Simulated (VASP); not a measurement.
## Run report: CoO, geometry relaxation (part 1 of 4)

System: CoO (Fm-3m, 4 atoms in the cell).
Method: Kohn-Sham DFT of a periodic cell, PBE, VASP PAW PBE potentials, recommended, spin-polarised (VASP 6.6.1).

The structure derives from an entry of the Crystallography Open Database.

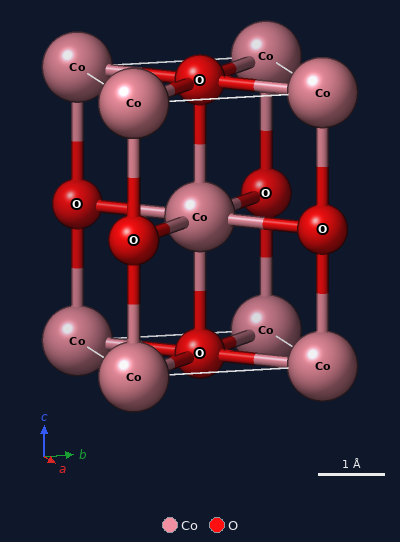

*The input geometry (ball-and-stick view of the cell of the calculation, seen slightly off an axis). An atom can appear more than once, as a periodic image.*

Near neighbours in the periodic cell (some may lie outside the picture): Co has 6 O at 2.13 Å; O has 6 Co at 2.13 Å.

INCAR:
```
PREC = Accurate
ENCUT = 520
EDIFF = 1E-7
ISMEAR = 0
SIGMA = 0.02
LREAL = F
LASPH = T
NELM = 120
ALGO = Fast
ISIF = 3
LWAVE = F
LCHARG = F
ISPIN = 2
MAGMOM = 3 -3 0 0
LORBIT = 11
LMAXMIX = 4
GGA = PE
IBRION = 2
NSW = 80
EDIFFG = -0.002
KPAR = 4
```

KPOINTS:
```
Automatic mesh
0
Gamma
  10 10 8
```

POSCAR:
```
CoO
1.0
    0.0000000000      2.1315000000     -2.1315000000
    0.0000000000      2.1315000000      2.1315000000
    4.2630000000      0.0000000000      0.0000000000
Co O
2 2
Direct
    0.0000000000      0.0000000000      0.0000000000
    0.5000000000      0.5000000000      0.5000000000
    0.0000000000      1.0000000000      0.5000000000
    0.5000000000      1.5000000000      1.0000000000
```

Machine: 4 threads of Intel Xeon (Granite Rapids), 64 GiB of memory available, shared host.

Command:
```bash
cat potpaw_PBE.64/Co/POTCAR potpaw_PBE.64/O/POTCAR > POTCAR
mpirun -np 4 vasp_std > vasp.out
```

OSZICAR:
```
N       E                     dE             d eps       ncg     rms          rms(c)
DAV:   1     0.254425554113E+03    0.25443E+03   -0.14719E+04  8052   0.193E+03
DAV:   2     0.422492675281E+01   -0.25020E+03   -0.23597E+03  8169   0.399E+02
DAV:   3    -0.296141652871E+02   -0.33839E+02   -0.32110E+02  9523   0.162E+02
DAV:   4    -0.311317879591E+02   -0.15176E+01   -0.14864E+01  9701   0.354E+01
DAV:   5    -0.311792521391E+02   -0.47464E-01   -0.47327E-01 10361   0.573E+00    0.210E+01
RMM:   6    -0.277448053601E+02    0.34344E+01   -0.47682E+01  8181   0.764E+01    0.283E+01
RMM:   7    -0.259543784146E+02    0.17904E+01   -0.12173E+01  8117   0.425E+01    0.912E+00
RMM:   8    -0.260090430537E+02   -0.54665E-01   -0.14972E+00  8921   0.721E+00    0.509E+00
RMM:   9    -0.259822679301E+02    0.26775E-01   -0.21071E-01  8822   0.378E+00    0.226E+00
RMM:  10    -0.259687196004E+02    0.13548E-01   -0.53404E-02  8481   0.231E+00    0.848E-01
RMM:  11    -0.259851211580E+02   -0.16402E-01   -0.14638E-02  8959   0.991E-01    0.817E-01
RMM:  12    -0.259865520967E+02   -0.14309E-02   -0.35864E-03  9046   0.482E-01    0.767E-01
RMM:  13    -0.259812677537E+02    0.52843E-02   -0.17837E-02 10269   0.122E+00    0.504E-01
RMM:  14    -0.259812903115E+02   -0.22558E-04   -0.10769E-03  8096   0.300E-01    0.260E-01
RMM:  15    -0.259813146905E+02   -0.24379E-04   -0.35131E-03  9675   0.422E-01    0.122E-01
RMM:  16    -0.259812688149E+02    0.45876E-04   -0.28187E-04  8070   0.164E-01    0.555E-02
RMM:  17    -0.259813028175E+02   -0.34003E-04   -0.20397E-04  8484   0.104E-01    0.685E-02
RMM:  18    -0.259812765046E+02    0.26313E-04   -0.89654E-05  8153   0.900E-02    0.763E-03
RMM:  19    -0.259812828018E+02   -0.62972E-05   -0.43280E-05  8668   0.427E-02    0.221E-02
RMM:  20    -0.259812794855E+02    0.33163E-05   -0.57277E-06  8392   0.200E-02    0.643E-03
RMM:  21    -0.259812794493E+02    0.36160E-07   -0.30898E-06  8959   0.126E-02    0.109E-03
RMM:  22    -0.259812794831E+02   -0.33709E-07   -0.43291E-07  5917   0.542E-03
   1 F= -.25981279E+02 E0= -.25980086E+02  d E =-.259813E+02  mag=    -0.0000
       N       E                     dE             d eps       ncg     rms          rms(c)
DAV:   1    -0.264375566114E+02   -0.45628E+00   -0.11319E+01  8598   0.432E+01    0.494E+00
RMM:   2    -0.260355181274E+02    0.40204E+00   -0.10814E+00  8127   0.130E+01    0.268E+00
RMM:   3    -0.260454793062E+02   -0.99612E-02   -0.83235E-01  8303   0.703E+00    0.244E+00
RMM:   4    -0.260257314734E+02    0.19748E-01   -0.90632E-02  8227   0.352E+00    0.103E+00
RMM:   5    -0.260185344555E+02    0.71970E-02   -0.26868E-02  8465   0.133E+00    0.656E-01
RMM:   6    -0.260176612160E+02    0.87324E-03   -0.50230E-03  8424   0.711E-01    0.331E-01
RMM:   7    -0.260163226785E+02    0.13385E-02   -0.17554E-03  9013   0.389E-01    0.218E-01
RMM:   8    -0.260159800784E+02    0.34260E-03   -0.82869E-04  8645   0.293E-01    0.191E-01
RMM:   9    -0.260162150787E+02   -0.23500E-03   -0.30224E-04  8975   0.159E-01    0.157E-01
RMM:  10    -0.260160999218E+02    0.11516E-03   -0.13311E-04  8428   0.107E-01    0.102E-01
RMM:  11    -0.260160324358E+02    0.67486E-04   -0.12672E-04  8666   0.998E-02    0.287E-02
RMM:  12    -0.260160403533E+02   -0.79175E-05   -0.52352E-05  8845   0.524E-02    0.180E-02
RMM:  13    -0.260160378035E+02    0.25498E-05   -0.65475E-06  9057   0.232E-02    0.111E-02
RMM:  14    -0.260160362756E+02    0.15279E-05   -0.88036E-06  8978   0.244E-02    0.268E-03
RMM:  15    -0.260160363666E+02   -0.90954E-07   -0.91870E-07  7161   0.823E-03
   2 F= -.26016036E+02 E0= -.26015339E+02  d E =-.347569E-01  mag=    -0.0000
       N       E                     dE             d eps       ncg     rms          rms(c)
DAV:   1    -0.260171713926E+02   -0.11351E-02   -0.27904E-02  9464   0.216E+00    0.244E-01
RMM:   2    -0.260161905382E+02    0.98085E-03   -0.25665E-03  8220   0.633E-01    0.137E-01
RMM:   3    -0.260161995844E+02   -0.90462E-05   -0.18972E-03  8324   0.329E-01    0.117E-01
RMM:   4    -0.260161494670E+02    0.50117E-04   -0.20650E-04  8210   0.168E-01    0.537E-02
RMM:   5    -0.260161350998E+02    0.14367E-04   -0.70329E-05  8472   0.685E-02    0.333E-02
RMM:   6    -0.260161300807E+02    0.50191E-05   -0.12064E-05  8323   0.360E-02    0.156E-02
RMM:   7    -0.260161263236E+02    0.37571E-05   -0.40423E-06  8595   0.195E-02    0.712E-03
RMM:   8    -0.260161265989E+02   -0.27532E-06   -0.28045E-06  8526   0.140E-02    0.572E-03
RMM:   9    -0.260161263903E+02    0.20865E-06   -0.37180E-07  5613   0.596E-03    0.347E-03
RMM:  10    -0.260161262755E+02    0.11480E-06   -0.14377E-07  4630   0.371E-03    0.168E-03
RMM:  11    -0.260161262759E+02   -0.44747E-09   -0.10766E-07  4547   0.329E-03
   3 F= -.26016126E+02 E0= -.26015415E+02  d E =-.348468E-01  mag=     0.0000
       N       E                     dE             d eps       ncg     rms          rms(c)
DAV:   1    -0.260763877651E+02   -0.60261E-01   -0.22287E+00  7980   0.133E+01    0.169E+00
RMM:   2    -0.260385108949E+02    0.37877E-01   -0.55834E-02  8002   0.298E+00    0.120E+00
RMM:   3    -0.260209299269E+02    0.17581E-01   -0.38044E-02  8043   0.178E+00    0.990E-01
RMM:   4    -0.260368072655E+02   -0.15877E-01   -0.84063E-03  8195   0.986E-01    0.785E-01
RMM:   5    -0.260343069596E+02    0.25003E-02   -0.21417E-03  8238   0.455E-01    0.564E-01
RMM:   6    -0.260316825291E+02    0.26244E-02   -0.10598E-03  8593   0.295E-01    0.358E-01
RMM:   7    -0.260300114251E+02    0.16711E-02   -0.71204E-04  8510   0.282E-01    0.100E-01
RMM:   8    -0.260301870560E+02   -0.17563E-03   -0.30203E-04  8400   0.155E-01    0.850E-02
RMM:   9    -0.260302359252E+02   -0.48869E-04   -0.12409E-04  8432   0.979E-02    0.436E-02
RMM:  10    -0.260302513662E+02   -0.15441E-04   -0.68130E-05  8384   0.691E-02    0.177E-02
RMM:  11    -0.260302551730E+02   -0.38068E-05   -0.24557E-05  8895   0.394E-02    0.789E-03
RMM:  12    -0.260302559168E+02   -0.74377E-06   -0.42401E-06  9062   0.169E-02    0.346E-03
RMM:  13    -0.260302559940E+02   -0.77222E-07   -0.69157E-07  6524   0.719E-03
   4 F= -.26030256E+02 E0= -.26029256E+02  d E =-.141297E-01  mag=     0.0000
       N       E                     dE             d eps       ncg     rms          rms(c)
DAV:   1    -0.265210648742E+02   -0.49081E+00   -0.19818E+01  7980   0.396E+01    0.546E+00
RMM:   2    -0.261827797842E+02    0.33829E+00   -0.57211E-01  8002   0.963E+00    0.431E+00
RMM:   3    -0.259161955008E+02    0.26658E+00   -0.30962E-01  8043   0.489E+00    0.260E+00
RMM:   4    -0.260882921834E+02   -0.17210E+00   -0.10279E-01  8084   0.314E+00    0.321E+00
RMM:   5    -0.261056550929E+02   -0.17363E-01   -0.43093E-02  8034   0.235E+00    0.219E+00
RMM:   6    -0.260684409450E+02    0.37214E-01   -0.20903E-02  8279   0.133E+00    0.136E+00
RMM:   7    -0.260519273631E+02    0.16514E-01   -0.13987E-02  8402   0.107E+00    0.453E-01
RMM:   8    -0.260506510470E+02    0.12763E-02   -0.34712E-03  8352   0.544E-01    0.207E-01
RMM:   9    -0.260505509118E+02    0.10014E-03   -0.14232E-03  8564   0.362E-01    0.116E-01
RMM:  10    -0.260505769925E+02   -0.26081E-04   -0.64498E-04  8784   0.197E-01    0.486E-02
RMM:  11    -0.260505924024E+02   -0.15410E-04   -0.11084E-04  9587   0.817E-02    0.399E-02
RMM:  12    -0.260505972479E+02   -0.48454E-05   -0.24976E-05  9109   0.468E-02    0.201E-02
RMM:  13    -0.260505953580E+02    0.18899E-05   -0.10682E-05  8938   0.274E-02    0.590E-03
RMM:  14    -0.260505954890E+02   -0.13100E-06   -0.38009E-06  9195   0.149E-02    0.283E-03
RMM:  15    -0.260505954800E+02    0.90058E-08   -0.54810E-07  6158   0.590E-03
   5 F= -.26050595E+02 E0= -.26049809E+02  d E =-.344692E-01  mag=    -0.0000
       N       E                     dE             d eps       ncg     rms          rms(c)
DAV:   1    -0.263173987429E+02   -0.26680E+00   -0.65441E+00  9242   0.345E+01    0.389E+00
RMM:   2    -0.260558606011E+02    0.26154E+00   -0.74164E-01  8350   0.105E+01    0.223E+00
RMM:   3    -0.260663110068E+02   -0.10450E-01   -0.47640E-01  8355   0.507E+00    0.186E+00
RMM:   4    -0.260524734935E+02    0.13838E-01   -0.51749E-02  8183   0.259E+00    0.792E-01
RMM:   5    -0.260513761051E+02    0.10974E-02   -0.15545E-02  8261   0.121E+00    0.575E-01
RMM:   6    -0.260521730206E+02   -0.79692E-03   -0.31771E-03  8864   0.518E-01    0.370E-01
RMM:   7    -0.260513267222E+02    0.84630E-03   -0.12002E-03  8761   0.321E-01    0.263E-01
RMM:   8    -0.260503487029E+02    0.97802E-03   -0.15024E-03  8503   0.413E-01    0.137E-01
RMM:   9    -0.260504342773E+02   -0.85574E-04   -0.25536E-04  8260   0.172E-01    0.987E-02
RMM:  10    -0.260503462764E+02    0.88001E-04   -0.21377E-04  8298   0.130E-01    0.563E-02
RMM:  11    -0.260503466694E+02   -0.39301E-06   -0.38662E-05  8706   0.593E-02    0.340E-02
RMM:  12    -0.260503479518E+02   -0.12824E-05   -0.22220E-05  8695   0.374E-02    0.101E-02
RMM:  13    -0.260503486884E+02   -0.73661E-06   -0.52643E-06  9283   0.173E-02    0.350E-03
RMM:  14    -0.260503487103E+02   -0.21962E-07   -0.10003E-06  7123   0.793E-03    0.175E-03
RMM:  15    -0.260503487440E+02   -0.33681E-07   -0.39595E-07  5879   0.586E-03
   6 F= -.26050349E+02 E0= -.26049749E+02  d E =0.246736E-03  mag=    -0.0000
       N       E                     dE             d eps       ncg     rms          rms(c)
DAV:   1    -0.261220089639E+02   -0.71660E-01   -0.16022E+00  9055   0.169E+01    0.193E+00
RMM:   2    -0.260566082545E+02    0.65401E-01   -0.19015E-01  8269   0.538E+00    0.111E+00
RMM:   3    -0.260592762057E+02   -0.26680E-02   -0.11797E-01  8289   0.258E+00    0.906E-01
RMM:   4    -0.260563433348E+02    0.29329E-02   -0.12141E-02  8235   0.125E+00    0.396E-01
RMM:   5    -0.260556396732E+02    0.70366E-03   -0.34260E-03  8332   0.542E-01    0.244E-01
RMM:   6    -0.260555272136E+02    0.11246E-03   -0.61652E-04  8655   0.253E-01    0.127E-01
RMM:   7    -0.260553252571E+02    0.20196E-03   -0.21362E-04  8755   0.148E-01    0.745E-02
RMM:   8    -0.260552994924E+02    0.25765E-04   -0.11423E-04  8383   0.104E-01    0.564E-02
RMM:   9    -0.260552950618E+02    0.44306E-05   -0.35210E-05  8548   0.620E-02    0.361E-02
RMM:  10    -0.260552924646E+02    0.25972E-05   -0.48101E-05  8954   0.598E-02    0.290E-02
RMM:  11    -0.260552884570E+02    0.40076E-05   -0.17722E-05  8457   0.390E-02    0.965E-03
RMM:  12    -0.260552886878E+02   -0.23081E-06   -0.81302E-06  8985   0.198E-02    0.577E-03
RMM:  13    -0.260552883362E+02    0.35163E-06   -0.90708E-07  7569   0.813E-03    0.261E-03
RMM:  14    -0.260552882428E+02    0.93410E-07   -0.25866E-07  5054   0.481E-03
   7 F= -.26055288E+02 E0= -.26054573E+02  d E =-.469276E-02  mag=     0.0000
       N       E                     dE             d eps       ncg     rms          rms(c)
DAV:   1    -0.260553151016E+02   -0.26765E-04   -0.63872E-04  9679   0.342E-01    0.391E-02
RMM:   2    -0.260552884563E+02    0.26645E-04   -0.75355E-05  8281   0.107E-01    0.223E-02
RMM:   3    -0.260552892739E+02   -0.81760E-06   -0.49106E-05  8301   0.525E-02    0.186E-02
RMM:   4    -0.260552882105E+02    0.10635E-05   -0.51838E-06  8156   0.260E-02    0.793E-03
RMM:   5    -0.260552880431E+02    0.16740E-06   -0.13450E-06  7986   0.111E-02    0.553E-03
RMM:   6    -0.260552880675E+02   -0.24455E-07   -0.26025E-07  5037   0.505E-03
   8 F= -.26055288E+02 E0= -.26054579E+02  d E =-.469259E-02  mag=    -0.0000
       N       E                     dE             d eps       ncg     rms          rms(c)
DAV:   1    -0.260556732938E+02   -0.38525E-03   -0.13976E-02  8094   0.105E+00    0.139E-01
RMM:   2    -0.260554321650E+02    0.24113E-03   -0.31427E-04  8026   0.210E-01    0.977E-02
RMM:   3    -0.260553240496E+02    0.10812E-03   -0.18507E-04  8046   0.115E-01    0.633E-02
RMM:   4    -0.260553779378E+02   -0.53888E-04   -0.30288E-05  8333   0.547E-02    0.466E-02
RMM:   5    -0.260553623236E+02    0.15614E-04   -0.16237E-05  8198   0.417E-02    0.223E-02
RMM:   6    -0.260553534207E+02    0.89029E-05   -0.61136E-06  8259   0.239E-02    0.103E-02
RMM:   7    -0.260553528113E+02    0.60938E-06   -0.18611E-06  8076   0.110E-02    0.455E-03
RMM:   8    -0.260553529950E+02   -0.18377E-06   -0.41107E-07  5815   0.545E-03    0.358E-03
RMM:   9    -0.260553530208E+02   -0.25754E-07   -0.19186E-07  4706   0.438E-03
   9 F= -.26055353E+02 E0= -.26054681E+02  d E =-.649533E-04  mag=     0.0000
       N       E                     dE             d eps       ncg     rms          rms(c)
DAV:   1    -0.260561864400E+02   -0.83344E-03   -0.35777E-02  8034   0.167E+00    0.218E-01
RMM:   2    -0.260555769010E+02    0.60954E-03   -0.78233E-04  8026   0.331E-01    0.150E-01
RMM:   3    -0.260553204886E+02    0.25641E-03   -0.46517E-04  8049   0.183E-01    0.971E-02
RMM:   4    -0.260554513969E+02   -0.13091E-03   -0.74450E-05  8394   0.846E-02    0.718E-02
RMM:   5    -0.260554109924E+02    0.40404E-04   -0.32589E-05  8207   0.591E-02    0.377E-02
RMM:   6    -0.260553852218E+02    0.25771E-04   -0.12970E-05  8338   0.365E-02    0.169E-02
RMM:   7    -0.260553834105E+02    0.18112E-05   -0.46894E-06  8495   0.177E-02    0.748E-03
RMM:   8    -0.260553838469E+02   -0.43640E-06   -0.11238E-06  7684   0.899E-03    0.498E-03
RMM:   9    -0.260553838962E+02   -0.49284E-07   -0.49934E-07  6155   0.651E-03
  10 F= -.26055384E+02 E0= -.26054755E+02  d E =-.958287E-04  mag=     0.0000
       N       E                     dE             d eps       ncg     rms          rms(c)
DAV:   1    -0.260553924528E+02   -0.86058E-05   -0.33918E-04  8322   0.163E-01    0.213E-02
RMM:   2    -0.260553867940E+02    0.56588E-05   -0.77351E-06  8024   0.335E-02    0.152E-02
RMM:   3    -0.260553839259E+02    0.28681E-05   -0.46049E-06  7992   0.184E-02    0.101E-02
RMM:   4    -0.260553858004E+02   -0.18745E-05   -0.79281E-07  7237   0.915E-03    0.822E-03
RMM:   5    -0.260553854620E+02    0.33837E-06   -0.36670E-07  5366   0.647E-03    0.489E-03
RMM:   6    -0.260553851685E+02    0.29352E-06   -0.14737E-07  4533   0.399E-03    0.276E-03
RMM:   7    -0.260553850679E+02    0.10062E-06   -0.62353E-08  4322   0.246E-03    0.734E-04
RMM:   8    -0.260553850754E+02   -0.75493E-08   -0.16091E-08  4176   0.144E-03
  11 F= -.26055385E+02 E0= -.26054753E+02  d E =-.970079E-04  mag=     0.0000
       N       E                     dE             d eps       ncg     rms          rms(c)
DAV:   1    -0.260554292115E+02   -0.44144E-04   -0.19853E-03  8097   0.395E-01    0.523E-02
RMM:   2    -0.260553958353E+02    0.33376E-04   -0.45316E-05  8028   0.799E-02    0.382E-02
RMM:   3    -0.260553757223E+02    0.20113E-04   -0.28545E-05  8038   0.448E-02    0.243E-02
RMM:   4    -0.260553882400E+02   -0.12518E-04   -0.48740E-06  8288   0.223E-02    0.206E-02
RMM:   5    -0.260553863956E+02    0.18444E-05   -0.26271E-06  8078   0.166E-02    0.120E-02
RMM:   6    -0.260553845548E+02    0.18408E-05   -0.11041E-06  7880   0.102E-02    0.634E-03
RMM:   7    -0.260553840850E+02    0.46981E-06   -0.42681E-07  5864   0.593E-03    0.169E-03
RMM:   8    -0.260553841036E+02   -0.18658E-07   -0.90256E-08  4496   0.268E-03
  12 F= -.26055384E+02 E0= -.26054743E+02  d E =-.960361E-04  mag=    -0.0000
       N       E                     dE             d eps       ncg     rms          rms(c)
DAV:   1    -0.260554077727E+02   -0.23688E-04   -0.97895E-04  8088   0.277E-01    0.364E-02
RMM:   2    -0.260553914147E+02    0.16358E-04   -0.21902E-05  8026   0.556E-02    0.256E-02
RMM:   3    -0.260553828762E+02    0.85385E-05   -0.13355E-05  8036   0.309E-02    0.168E-02
RMM:   4    -0.260553874157E+02   -0.45396E-05   -0.21364E-06  8093   0.147E-02    0.130E-02
```

Timing: the PBE cell relaxation behind this (4 atoms in its input) took 3.8 min of wall time on 4 MPI ranks of Intel Xeon 6975P-C (Granite Rapids). The machine was shared, so the time is rough.
